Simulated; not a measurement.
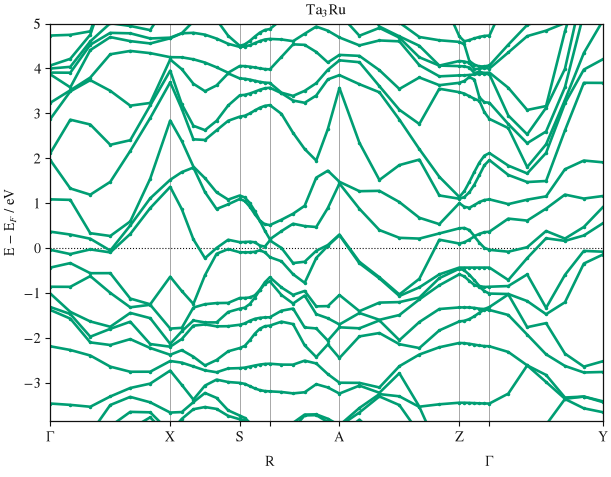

Band structure. Energies are counted from the Fermi level. The path runs straight from each named point to the next. The path has few k points, so lines between them are rough.

System: Ta₃Ru, space group Cmmm, 4 atoms in the primitive cell; a = 2.88 Å, b = 2.88 Å, c = 8.81 Å, α = 90.00°, β = 90.00°, γ = 109.05°.

Method: r2SCAN, all-electron LAPW, no spin polarisation, no spin-orbit coupling, 10×10×3 k mesh, Fermi-Dirac smearing of 0.05 eV.

> Is there a gap at the Fermi level?

A metal: bands cross the Fermi level along this path.

> Which levels at A lie nearest to the Fermi level?

At A the nearest levels lie 1.05 eV below and 0.29 eV above the Fermi level.

Spin-orbit coupling is left out, which matters for Ta. The cell is at −5 GPa in this functional. The cell comes from a database of computed structures, and whether it is the stable form of this composition wasn't checked. Bands are joined in order of energy, so crossings between the computed points show as kinks or gaps. In reduced coordinates of the cell that was run, X is (0.377, 0.377, 0), S is (0, 0.5, 0), R is (0, 0.5, 0.5), A is (0.377, 0.377, 0.5), Z is (0, 0, 0.5) and Y is (−0.5, 0.5, 0).

Run time: the r2SCAN band structure behind this (4 atoms in its input) took 1.9 min of wall time on 2 threads of Arm Neoverse V2, with a peak memory of 1.1 GiB. The command was `dft run input.yaml --threads 2 --pin off --max-ram 8192MiB --backend cpu --events-out ev --progress --plain --runs-dir out`. The host was shared, and the program was a development build.
